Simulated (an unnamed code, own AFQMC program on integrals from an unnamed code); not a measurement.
**ZrH₂Se₂F (doublet): quantum Monte Carlo beside coupled cluster as a fragment species, def2-SVP**

How near does AFQMC come to the top of the ladder for ZrH₂Se₂F (doublet)?

Method: def2-SVP, frozen cores; program: unnamed code, Gaussian basis, and an in-house AFQMC program on its integrals; all values are calculated.

To be run: PBE (unrestricted); CCSD(T) on UHF; r2SCAN (unrestricted); PBE0 (unrestricted); CCSD(T) on UHF; B3LYP (unrestricted); wB97M-V (unrestricted); CCSD(T) on UHF; PBE (unrestricted); B2PLYP (unrestricted); r2SCAN (unrestricted); PBE0 (unrestricted); B3LYP (unrestricted); wB97M-V (unrestricted); B2PLYP (unrestricted); Phaseless AFQMC, CISD trial on UHF.

17 further runs of the same task are left out: 2 that didn't finish, 15 set aside as unsound or not needed.

## Step 1: The geometry

The geometry is a PBE0/def2-SVP stationary point (not a proven minimum). No spin-orbit coupling is included. Elements past krypton take def2 core potentials. The filled d shell of Se may be among the frozen orbitals whatever the setting's name suggests; the logs give the count.

6 atoms, charge 0, spin multiplicity 2.

Atoms are counted from 1 here; the program's logs count them from 0.

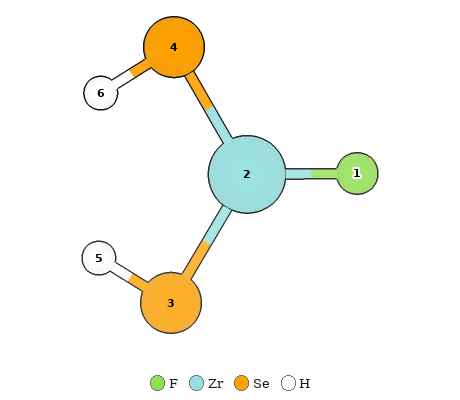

The geometry (fluorine green, zirconium light teal, selenium orange, hydrogen white); atoms are numbered from 1 in the order of the file.

## Step 2: PBE (unrestricted)

Contents of in.yaml:

```yaml
crystal:
  periodic: [false, false, false]
  atoms:
    - {symbol: F, position_ang: [0.419963, -2.707671, -0.351922]}
    - {symbol: Zr, position_ang: [0.042976, -0.859107, -0.234165]}
    - {symbol: Se, position_ang: [-2.027100, -0.054189, 1.060463]}
    - {symbol: Se, position_ang: [1.601927, 0.840505, -1.369945]}
    - {symbol: H, position_ang: [-1.631933, 1.324770, 0.707362]}
    - {symbol: H, position_ang: [0.709867, 1.902192, -0.860592]}
basis:
  gaussian: {orbitals: def2-SVP}
magnetization: {spin_polarized: true, initial_magnetization: 1}
hamiltonian: {xc: {name: PBE}}
output: {orbitals: {seedname: orbitals}}
```

On the command line:

```console
$ dft run in.yaml --threads 1 --pin off --events-out ev --progress --plain --max-ram 5120MiB --backend cpu
```

What it wrote:

```text
Functional definition: PBE
  name "PBE"
  cite "Perdew, Burke & Ernzerhof, Phys. Rev. Lett. 77, 3865 (1996) doi:10.1103/PhysRevLett.77.3865"
  parent pbe
  parameter kappa = 0.804
  parameter beta = 0.06672455060314922
  exchange = pbe_x(kappa = kappa, mu = beta*pi^2/3)
  correlation = pbe_c(beta = beta)
1234 factors; their error is unknown
mean field evaluation 1: about -134690.9203 eV, gradient 2.5e1 eV
mean field evaluation 2: about -134672.1779 eV, gradient 8.0e1 eV
mean field evaluation 4: about -134692.6037 eV, gradient 9.9e0 eV
mean field evaluation 8: about -134693.2735 eV, gradient 1.7e-1 eV
mean field evaluation 16: about -134693.0726 eV, gradient 3.8e-4 eV
mean field -134693.07260635 eV, -4949.8791200395 hartree, gradient 1.6e-5 eV, S^2 0.755571; 1 other end points of the search recorded, 0 dependent functions left out
reference -134693.07266889 eV, -4949.8791223379 hartree; 46, 45 occupied and 73, 74 virtual orbitals, 1234 factors
Total energy: -134693.07266889 eV, -4949.8791223379 hartree
```

It took 8 s on 1 thread of AMD EPYC 7R13 (Zen 3), shared host; peak memory 2.5 GiB.

From the report: ⟨S²⟩ of the determinant 0.756 (pure doublet: 0.75).

## Step 3: CCSD(T) on UHF

in.yaml, as its differences from that of step 2:

```diff
@@ -12,3 +12,2 @@
 magnetization: {spin_polarized: true, initial_magnetization: 1}
-hamiltonian: {xc: {name: PBE}}
-output: {orbitals: {seedname: orbitals}}
+correlation: {method: ccsd_t, electrons: outside_noble_gas, hamiltonian_folder: ham}
```

On the command line:

```console
$ dft run in.yaml --threads 1 --pin off --events-out ev --progress --plain --max-ram 15360MiB --backend cuda --devices 0, --max-vram 18GiB
```

What it wrote, cut to the lines that bear on the results:

```text
Functional definition: HF
  name "HF"
  cite "Fock, Z. Phys. 61, 126 (1930) doi:10.1007/BF01340294"
  parent pbe
[...]
1176 factors; integrals over basis functions are off by at most 1.0e-3 eV
[...]
mean field -134595.90475103 eV, -4946.3082672194 hartree, gradient 2.8e-6 eV, S^2 0.759505; 11 other end points of the search recorded, 0 dependent functions left out
determinant -134595.90475103 eV, -4946.3082672194 hartree, with singles and doubles -134610.53160025 eV, -4946.8457940138 hartree
determinant -134595.05706195 eV, -4946.2771152202 hartree, with singles and doubles -134609.53687019 eV, -4946.8092383583 hartree
determinant -134594.73375055 eV, -4946.2652337453 hartree, with singles and doubles -134609.17655013 eV, -4946.7959968404 hartree
determinant -134593.66805736 eV, -4946.2260702432 hartree, with singles and doubles -134608.29396729 eV, -4946.7635625191 hartree
determinant -134593.43109746 eV, -4946.2173621274 hartree, with singles and doubles -134608.16047916 eV, -4946.7586569208 hartree
33 core orbitals not correlated: weight in the atoms' cores, before any rotation towards them, 0.671 or more for the frozen orbitals, at most 0.322 for the correlated occupied ones
reference -134595.90475103 eV, -4946.3082672194 hartree; 13, 12 occupied and 73, 74 virtual orbitals, 1176 factors
second order -13.75841331 eV of doubles, -0.00000000 eV of singles
cycle   1  -14.62888693 eV  change   -2.0e-3 eV  update   2.1e-3
[...]
cycle   9  -14.62912955 eV  change    4.3e-6 eV  update   6.5e-6
perturbative correction -0.47185389 eV, -0.0173403106 hartree
Total energy: -134611.00573447 eV, -4946.8632181248 hartree
```

It took 16 s on 1 × NVIDIA H100 80GB HBM3 with 1 thread of AMD EPYC 7R13 (Zen 3), shared host; peak host memory 2.5 GiB.

From the report: ⟨S²⟩ of the determinant 0.760 (pure doublet: 0.75); correlation -15.1010 eV; T1 0.023; largest double amplitude 0.04.

This run also writes the integrals to the folder ham.

## Step 4: r2SCAN (unrestricted)

in.yaml, as its differences from that of step 3:

```diff
@@ -12,2 +12,2 @@
 magnetization: {spin_polarized: true, initial_magnetization: 1}
-correlation: {method: ccsd_t, electrons: outside_noble_gas, hamiltonian_folder: ham}
+hamiltonian: {xc: {name: r2SCAN}}
```

On the command line:

```console
$ dft run in.yaml --threads 1 --pin off --events-out ev --progress --plain --max-ram 5120MiB --backend cpu
```

What it wrote:

```text
Functional definition: r2SCAN
  name "r2SCAN"
  cite "Furness, Kaplan, Ning, Perdew & Sun, J. Phys. Chem. Lett. 11, 8208 (2020) doi:10.1021/acs.jpclett.0c02405"
  cite "Furness, Kaplan, Ning, Perdew & Sun, J. Phys. Chem. Lett. 11, 9248 (2020) doi:10.1021/acs.jpclett.0c03077"
  parent r2scan
  parameter k0 = 0.174
  parameter k1 = 0.065
  parameter a1 = 4.9479
  exchange = r2scan_x(k0 = k0, k1 = k1, a1 = a1)
  correlation = r2scan_c
1234 factors; their error is unknown
mean field evaluation 1: about -134712.2574 eV, gradient 2.5e1 eV
mean field evaluation 2: about -134695.3371 eV, gradient 7.7e1 eV
mean field evaluation 4: about -134714.2255 eV, gradient 5.9e0 eV
mean field evaluation 8: about -134714.2665 eV, gradient 1.2e-1 eV
mean field evaluation 16: about -134714.2666 eV, gradient 1.4e-4 eV
mean field -134714.26658949 eV, -4950.6579845542 hartree, gradient 4.1e-5 eV, S^2 0.756499; 2 other end points of the search recorded, 0 dependent functions left out
reference -134714.26662675 eV, -4950.6579859234 hartree; 46, 45 occupied and 73, 74 virtual orbitals, 1234 factors
Total energy: -134714.26662675 eV, -4950.6579859234 hartree
```

Run time: 18 s. Hardware: 1 thread of AMD EPYC 7R13 (Zen 3), shared host; peak memory 2.5 GiB.

From the report: ⟨S²⟩ of the determinant 0.756 (pure doublet: 0.75).

## Step 5: PBE0 (unrestricted)

in.yaml, as its differences from that of step 4:

```diff
@@ -12,2 +12,3 @@
 magnetization: {spin_polarized: true, initial_magnetization: 1}
-hamiltonian: {xc: {name: r2SCAN}}
+hamiltonian: {xc: {name: PBE0}}
+output: {orbitals: {seedname: orbitals}}
```

Same command.

What it wrote, cut to the lines that bear on the results:

```text
Functional definition: PBE0
  name "PBE0"
  cite "Adamo & Barone, J. Chem. Phys. 110, 6158 (1999) doi:10.1063/1.478522"
  cite "Perdew, Burke & Ernzerhof, Phys. Rev. Lett. 77, 3865 (1996) doi:10.1103/PhysRevLett.77.3865"
  parent pbe
[...]
1176 factors; integrals over basis functions are off by at most 1.0e-3 eV
[...]
mean field -134696.50284624 eV, -4950.0051790305 hartree, gradient 2.0e-5 eV, S^2 0.755748; 4 other end points of the search recorded, 0 dependent functions left out
reference -134696.50289297 eV, -4950.0051807478 hartree; 46, 45 occupied and 73, 74 virtual orbitals, 1176 factors
Total energy: -134696.50289297 eV, -4950.0051807478 hartree
```

Wall time 15 s (1 thread of AMD EPYC 7R13 (Zen 3), shared host); peak memory 2.5 GiB.

From the report: ⟨S²⟩ of the determinant 0.756 (pure doublet: 0.75).

## Step 6: CCSD(T) on UHF

in.yaml, as its differences from that of step 5:

```diff
@@ -10,5 +10,4 @@
 basis:
-  gaussian: {orbitals: def2-SVP}
+  gaussian: {orbitals: def2-TZVPP}
 magnetization: {spin_polarized: true, initial_magnetization: 1}
-hamiltonian: {xc: {name: PBE0}}
-output: {orbitals: {seedname: orbitals}}
+correlation: {method: ccsd_t, electrons: outside_noble_gas}
```

On the command line:

```console
$ dft run in.yaml --threads 1 --pin off --events-out ev --progress --plain --max-ram 15360MiB --backend cuda --devices 0, --max-vram 18GiB
```

What it wrote, cut to the lines that bear on the results:

```text
Functional definition: HF
  name "HF"
  cite "Fock, Z. Phys. 61, 126 (1930) doi:10.1007/BF01340294"
  parent pbe
[...]
1386 factors; integrals over basis functions are off by at most 9.4e-4 eV
[...]
mean field -134615.95860016 eV, -4947.0452325818 hartree, gradient 4.6e-6 eV, S^2 0.760428; 10 other end points of the search recorded, 0 dependent functions left out
determinant -134615.95860016 eV, -4947.0452325818 hartree, with singles and doubles -134634.80280956 eV, -4947.7377445044 hartree
determinant -134615.13011351 eV, -4947.0147862592 hartree, with singles and doubles -134633.90102369 eV, -4947.7046044847 hartree
determinant -134614.79535438 eV, -4947.0024840881 hartree, with singles and doubles -134633.53460447 eV, -4947.6911388268 hartree
determinant -134613.77755762 eV, -4946.9650807468 hartree, with singles and doubles -134632.71117300 eV, -4947.6608782786 hartree
determinant -134613.51229748 eV, -4946.9553326166 hartree, with singles and doubles -134632.57660584 eV, -4947.6559330265 hartree
33 core orbitals not correlated: weight in the atoms' cores, before any rotation towards them, 0.597 or more for the frozen orbitals, at most 0.396 for the correlated occupied ones
reference -134615.95860016 eV, -4947.0452325818 hartree; 13, 12 occupied and 165, 166 virtual orbitals, 1386 factors
second order -17.92084276 eV of doubles, -0.00000000 eV of singles
cycle   1  -18.72323894 eV  change    -1.4e0 eV  update   3.1e-2
[...]
cycle  10  -18.77362412 eV  change    1.0e-5 eV  update   1.9e-5
perturbative correction -0.83573919 eV, -0.0307128486 hartree
Total energy: -134635.56796346 eV, -4947.7658633915 hartree
```

Run time: 25 s. Hardware: 1 × NVIDIA H100 80GB HBM3 with 1 thread of AMD EPYC 7R13 (Zen 3), shared host; peak host memory 2.5 GiB.

From the report: ⟨S²⟩ of the determinant 0.760 (pure doublet: 0.75); correlation -19.6094 eV; T1 0.021; largest double amplitude 0.03.

## Step 7: B3LYP (unrestricted)

in.yaml, as its differences from that of step 6:

```diff
@@ -10,4 +10,4 @@
 basis:
-  gaussian: {orbitals: def2-TZVPP}
+  gaussian: {orbitals: def2-SVP}
 magnetization: {spin_polarized: true, initial_magnetization: 1}
-correlation: {method: ccsd_t, electrons: outside_noble_gas}
+hamiltonian: {xc: {name: B3LYP}}
```

On the command line:

```console
$ dft run in.yaml --threads 1 --pin off --events-out ev --progress --plain --max-ram 5120MiB --backend cpu
```

What it wrote, cut to the lines that bear on the results:

```text
Functional definition: B3LYP
  name "B3LYP"
  cite "Stephens, Devlin, Chabalowski & Frisch, J. Phys. Chem. 98, 11623 (1994) doi:10.1021/j100096a001"
  cite "Becke, Phys. Rev. A 38, 3098 (1988) doi:10.1103/PhysRevA.38.3098"
  cite "Lee, Yang & Parr, Phys. Rev. B 37, 785 (1988) doi:10.1103/PhysRevB.37.785"
  cite "Vosko, Wilk & Nusair, Can. J. Phys. 58, 1200 (1980) doi:10.1139/p80-159"
[...]
1176 factors; integrals over basis functions are off by at most 1.0e-3 eV
[...]
mean field -134717.22509280 eV, -4950.7667075455 hartree, gradient 4.0e-5 eV, S^2 0.753315; 4 other end points of the search recorded, 0 dependent functions left out
reference -134717.22538102 eV, -4950.7667181375 hartree; 46, 45 occupied and 73, 74 virtual orbitals, 1176 factors
Total energy: -134717.22538102 eV, -4950.7667181375 hartree
```

Wall time 13 s (1 thread of AMD EPYC 7R13 (Zen 3), shared host); peak memory 2.5 GiB.

From the report: ⟨S²⟩ of the determinant 0.753 (pure doublet: 0.75).

## Step 8: wB97M-V (unrestricted)

in.yaml, as its differences from that of step 7:

```diff
@@ -12,2 +12,3 @@
 magnetization: {spin_polarized: true, initial_magnetization: 1}
-hamiltonian: {xc: {name: B3LYP}}
+hamiltonian: {xc: {name: wB97M-V}}
+output: {orbitals: {seedname: orbitals}}
```

Launched as before.

What it wrote, cut to the lines that bear on the results:

```text
Functional definition: wB97M-V
  name "wB97M-V"
  cite "Mardirossian & Head-Gordon, J. Chem. Phys. 144, 214110 (2016) doi:10.1063/1.4952647"
  cite "Becke, J. Chem. Phys. 107, 8554 (1997) doi:10.1063/1.475007"
  cite "Vydrov & Van Voorhis, J. Chem. Phys. 133, 244103 (2010) doi:10.1063/1.3521275"
  # Of w^i u^j: cxij and so on, Table III.
[...]
  gx(w, u) = 1 - cx + cx01*u + cx10*w
  gss(w, u) = css00 + css04*u^4 + css10*w + css20*w^2 + css43*w^4*u^3
  gos(w, u) = cos00 + cos10*w + (cos20 + cos21*u)*w^2 + (cos60 + cos61*u)*w^6
[...]
      + integral(e_c_pw_mod_opposite_spin*gos(b97_w_opposite, b97_u_opposite)) + vv10(b, c)
1176 factors; integrals over basis functions are off by at most 1.0e-3 eV
249 factors; integrals over basis functions are off by at most 1.7e-5 eV
[...]
mean field -134704.43238774 eV, -4950.2965843060 hartree, gradient 1.4e-5 eV, S^2 0.752431; 4 other end points of the search recorded, 0 dependent functions left out
reference -134704.43245841 eV, -4950.2965869028 hartree; 46, 45 occupied and 73, 74 virtual orbitals, 1176 factors
Total energy: -134704.43245841 eV, -4950.2965869028 hartree
```

Run time: 63 s. Hardware: 1 thread of AMD EPYC 7R13 (Zen 3), shared host; peak memory 2.5 GiB.

From the report: ⟨S²⟩ of the determinant 0.752 (pure doublet: 0.75).

## Step 9: CCSD(T) on UHF

in.yaml, as its differences from that of step 8:

```diff
@@ -10,5 +10,4 @@
 basis:
-  gaussian: {orbitals: def2-SVP}
+  gaussian: {orbitals: "def2-QZVPP.json"}
 magnetization: {spin_polarized: true, initial_magnetization: 1}
-hamiltonian: {xc: {name: wB97M-V}}
-output: {orbitals: {seedname: orbitals}}
+correlation: {method: ccsd_t, electrons: outside_noble_gas}
```

On the command line:

```console
$ dft run in.yaml --threads 1 --pin off --events-out ev --progress --plain --max-ram 15360MiB --backend cuda --devices 0, --max-vram 18GiB
```

What it wrote, cut to the lines that bear on the results:

```text
Functional definition: HF
  name "HF"
  cite "Fock, Z. Phys. 61, 126 (1930) doi:10.1007/BF01340294"
  parent pbe
[...]
2409 factors; integrals over basis functions are off by at most 8.9e-4 eV
[...]
mean field -134618.74983741 eV, -4947.1478086587 hartree, gradient 3.0e-6 eV, S^2 0.760478; 10 other end points of the search recorded, 0 dependent functions left out
determinant -134618.74983741 eV, -4947.1478086587 hartree, with singles and doubles -134639.18036997 eV, -4947.8986168823 hartree
determinant -134617.92178736 eV, -4947.1173783809 hartree, with singles and doubles -134638.29812228 eV, -4947.8661948776 hartree
determinant -134617.58494765 eV, -4947.1049997499 hartree, with singles and doubles -134637.93532095 eV, -4947.8528621744 hartree
determinant -134616.56937703 eV, -4947.0676782180 hartree, with singles and doubles -134637.12137841 eV, -4947.8229503381 hartree
determinant -134616.31348290 eV, -4947.0582742820 hartree, with singles and doubles -134636.99532166 eV, -4947.8183178380 hartree
33 core orbitals not correlated: weight in the atoms' cores, before any rotation towards them, 0.590 or more for the frozen orbitals, at most 0.403 for the correlated occupied ones
reference -134618.74983741 eV, -4947.1478086587 hartree; 13, 12 occupied and 330, 331 virtual orbitals, 2409 factors
second order -19.46465791 eV of doubles, -0.00000000 eV of singles
cycle   1  -20.08781116 eV  change    -1.8e0 eV  update   3.4e-2
[...]
cycle  10  -20.15268917 eV  change    3.0e-5 eV  update   1.7e-5
perturbative correction -0.94847410 eV, -0.0348557803 hartree
Total energy: -134639.85100068 eV, -4947.9232621061 hartree
```

It took 83 s on 1 × NVIDIA H100 80GB HBM3 with 1 thread of AMD EPYC 7R13 (Zen 3), shared host; peak host memory 2.5 GiB.

From the report: ⟨S²⟩ of the determinant 0.760 (pure doublet: 0.75); correlation -21.1012 eV; T1 0.020; largest double amplitude 0.03.

## Step 10: PBE (unrestricted)

in.yaml, as its differences from that of step 9:

```diff
@@ -10,4 +10,5 @@
 basis:
-  gaussian: {orbitals: "def2-QZVPP.json"}
+  gaussian: {orbitals: def2-TZVP}
 magnetization: {spin_polarized: true, initial_magnetization: 1}
-correlation: {method: ccsd_t, electrons: outside_noble_gas}
+hamiltonian: {xc: {name: PBE}}
+output: {orbitals: {seedname: orbitals}}
```

Same command.

What it wrote:

```text
Functional definition: PBE
  name "PBE"
  cite "Perdew, Burke & Ernzerhof, Phys. Rev. Lett. 77, 3865 (1996) doi:10.1103/PhysRevLett.77.3865"
  parent pbe
  parameter kappa = 0.804
  parameter beta = 0.06672455060314922
  exchange = pbe_x(kappa = kappa, mu = beta*pi^2/3)
  correlation = pbe_c(beta = beta)
1339 factors; their error is unknown
mean field evaluation 1: about -134709.6373 eV, gradient 3.0e1 eV
mean field evaluation 2: about -134686.6413 eV, gradient 9.1e1 eV
mean field evaluation 4: about -134712.0393 eV, gradient 1.1e1 eV
mean field evaluation 8: about -134712.7550 eV, gradient 1.5e-1 eV
mean field evaluation 16: about -134712.6967 eV, gradient 6.7e-4 eV
mean field -134712.69672682 eV, -4950.6002931654 hartree, gradient 2.5e-5 eV, S^2 0.755746; 3 other end points of the search recorded, 0 dependent functions left out
reference -134712.69678369 eV, -4950.6002952553 hartree; 46, 45 occupied and 133, 134 virtual orbitals, 1339 factors
Total energy: -134712.69678369 eV, -4950.6002952553 hartree
```

It took 6.5 s on 1 × NVIDIA H100 80GB HBM3 with 1 thread of AMD EPYC 7R13 (Zen 3), shared host; peak host memory 2.5 GiB.

From the report: ⟨S²⟩ of the determinant 0.756 (pure doublet: 0.75).

## Step 11: B2PLYP (unrestricted)

in.yaml, as its differences from that of step 10:

```diff
@@ -10,5 +10,5 @@
 basis:
-  gaussian: {orbitals: def2-TZVP}
+  gaussian: {orbitals: def2-SVP}
 magnetization: {spin_polarized: true, initial_magnetization: 1}
-hamiltonian: {xc: {name: PBE}}
-output: {orbitals: {seedname: orbitals}}
+hamiltonian: {xc: {name: B2PLYP}}
+correlation: {electrons: outside_noble_gas}
```

On the command line:

```console
$ dft run in.yaml --threads 1 --pin off --events-out ev --progress --plain --max-ram 5120MiB --backend cpu
```

What it wrote, cut to the lines that bear on the results:

```text
Functional definition: B2PLYP
  name "B2PLYP"
  cite "Grimme, J. Chem. Phys. 124, 034108 (2006) doi:10.1063/1.2148954"
  cite "Becke, Phys. Rev. A 38, 3098 (1988) doi:10.1103/PhysRevA.38.3098"
  cite "Lee, Yang & Parr, Phys. Rev. B 37, 785 (1988) doi:10.1103/PhysRevB.37.785"
[...]
1176 factors; integrals over basis functions are off by at most 1.0e-3 eV
[...]
mean field -134680.46456992 eV, -4949.4157832469 hartree, gradient 7.3e-6 eV, S^2 0.754639; 4 other end points of the search recorded, 0 dependent functions left out
33 core orbitals not correlated: weight in the atoms' cores, before any rotation towards them, 0.822 or more for the frozen orbitals, at most 0.173 for the correlated occupied ones
reference -134680.46475040 eV, -4949.4157898795 hartree; 13, 12 occupied and 73, 74 virtual orbitals, 1176 factors
second order -17.44386025 eV of doubles, -0.00000000 eV of singles
Total energy: -134685.17459267 eV, -4949.5888733904 hartree
```

Run time: 21 s. Hardware: 1 thread of AMD EPYC 7R13 (Zen 3), shared host; peak memory 2.5 GiB.

From the report: ⟨S²⟩ of the determinant 0.755 (pure doublet: 0.75).

## Step 12: r2SCAN (unrestricted)

in.yaml, as its differences from that of step 11:

```diff
@@ -10,5 +10,4 @@
 basis:
-  gaussian: {orbitals: def2-SVP}
+  gaussian: {orbitals: def2-TZVP}
 magnetization: {spin_polarized: true, initial_magnetization: 1}
-hamiltonian: {xc: {name: B2PLYP}}
-correlation: {electrons: outside_noble_gas}
+hamiltonian: {xc: {name: r2SCAN}}
```

On the command line:

```console
$ dft run in.yaml --threads 1 --pin off --events-out ev --progress --plain --max-ram 15360MiB --backend cuda --devices 0, --max-vram 18GiB
```

What it wrote:

```text
Functional definition: r2SCAN
  name "r2SCAN"
  cite "Furness, Kaplan, Ning, Perdew & Sun, J. Phys. Chem. Lett. 11, 8208 (2020) doi:10.1021/acs.jpclett.0c02405"
  cite "Furness, Kaplan, Ning, Perdew & Sun, J. Phys. Chem. Lett. 11, 9248 (2020) doi:10.1021/acs.jpclett.0c03077"
  parent r2scan
  parameter k0 = 0.174
  parameter k1 = 0.065
  parameter a1 = 4.9479
  exchange = r2scan_x(k0 = k0, k1 = k1, a1 = a1)
  correlation = r2scan_c
1339 factors; their error is unknown
mean field evaluation 1: about -134730.7946 eV, gradient 2.9e1 eV
mean field evaluation 2: about -134710.7212 eV, gradient 8.6e1 eV
mean field evaluation 4: about -134733.3252 eV, gradient 7.1e0 eV
mean field evaluation 8: about -134733.6386 eV, gradient 1.6e-1 eV
mean field evaluation 16: about -134733.5808 eV, gradient 1.8e-3 eV
mean field -134733.58079759 eV, -4951.3677686102 hartree, gradient 1.8e-5 eV, S^2 0.756709; 2 other end points of the search recorded, 0 dependent functions left out
reference -134733.58082034 eV, -4951.3677694463 hartree; 46, 45 occupied and 133, 134 virtual orbitals, 1339 factors
Total energy: -134733.58082034 eV, -4951.3677694463 hartree
```

Run time: 7 s. Hardware: 1 × NVIDIA H100 80GB HBM3 with 1 thread of AMD EPYC 7R13 (Zen 3), shared host; peak host memory 2.5 GiB.

From the report: ⟨S²⟩ of the determinant 0.757 (pure doublet: 0.75).

(Continued in part 2 of 2.)
